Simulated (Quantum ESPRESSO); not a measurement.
## Projected density of states of magnetic NiS: the magnetic state

Quantum ESPRESSO 7.5; LDA with U = 6 eV on Ni d (ortho-atomic projectors); plane waves with GBRV 1.5 LDA potentials, no spin-orbit coupling.

This state came out lowest in a comparison of starts that is told elsewhere.

The input, pw.in:

```
&CONTROL
  calculation = 'scf'
  prefix = 'pwscf'
  outdir = './tmp'
  pseudo_dir = './pseudo'
  disk_io = 'low'
/
&SYSTEM
  ibrav = 0
  celldm(1) = 8
  nat = 4
  ntyp = 3
  ecutwfc = 40
  ecutrho = 280
  nbnd = 37
  occupations = 'smearing'
  smearing = 'fd'
  degauss = 0.00367493
  nspin = 2
  starting_magnetization(1) = 0.1111
  starting_magnetization(2) = -0.1111
  starting_magnetization(3) = 0
/
&ELECTRONS
  conv_thr = 8d-09
  electron_maxstep = 150
  mixing_beta = 0.3
/
ATOMIC_SPECIES
Ni1    58.6934 ni_lda_v1.4.uspp.F.UPF
Ni2    58.6934 ni_lda_v1.4.uspp.F.UPF
S      32.0600 s_lda_v1.4.uspp.F.UPF
CELL_PARAMETERS alat
   0.8139050418763    0.0000000000000    0.0000000000000
  -0.4069525209382    0.7048624425379    0.0000000000000
   0.0000000000000    0.0000000000000    1.2767462129503
ATOMIC_POSITIONS crystal
Ni1     0.0000000000    0.0000000000    0.0000000000
Ni2     0.0000000000    0.0000000000    0.5000000000
S       0.3333333333    0.6666666667    0.2750000000
S       0.6666666667    0.3333333333    0.7750000000
K_POINTS automatic
8 8 4 0 0 0
HUBBARD {ortho-atomic}
U Ni1-3d 6.0000
U Ni2-3d 6.0000
```

Command:

```bash
OMP_NUM_THREADS=1 mpirun -n 2 pw.x -nk 2 -in pw.in > pw.out
```

Q: Predict the spin moment in the atom's sphere.

Opposed moments of equal size cancel, so the cell has no net moment. Symmetry leaves 2 kinds of site among the 4 atoms, and equivalent atoms carry values of equal size.

Spin moment in the atom's sphere by atom:

```
atom  spin moment in the atom's sphere (μB)
 Ni1                                   1.30
 Ni2                                  -1.30
  S3                                  -0.02
  S4                                   0.02
```

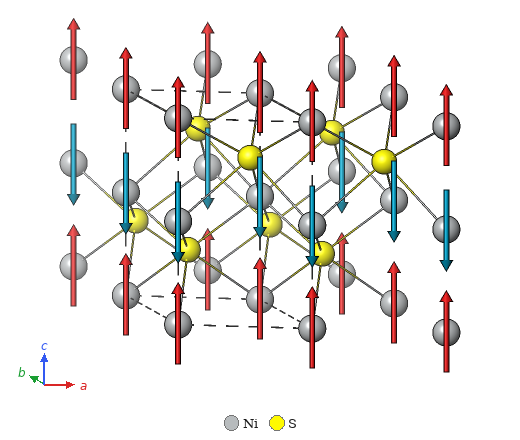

Spin moment in the atom's sphere as arrows, the longest 1.30 μB. Up and down stand for the sign. Arrows give size and sign along the axis of quantisation, drawn up and down the page. The two directions have two colours. Bonds to atoms that aren't drawn are left out. 2×2×1 cells are drawn. Some periodic images of atoms are drawn too.

Numbers from this step:

* magnetization: 0 μB
* absolute magnetization: 2.948 μB
* final state: antiferromagnetic

Cost of the run (Quantum ESPRESSO's pw.x, SCF, LDA+U, spin-polarised, NiS, 4 atoms, k-mesh 8×8×4, cutoff 544.2 eV): 76 s of wall time on 2 MPI ranks of Arm Neoverse V2, shared host.

[Logs and program files are shortened in this print: banners, set-up blocks, solver, clock and traceback lines can be left out without a mark of their own.]

[Logs are printed without paths, hosts, clocks, repeated set-up lines and the standing remarks that a program may print on its own settings, such as how far it seeks lower states.]

[Hosts, paths, dates, database ids (printed as entryN), source tags and the programs' standing remarks are cut or masked in the printed files.]

[Where a cell is said to come from a database of computed structures, the database is the Materials Project.]
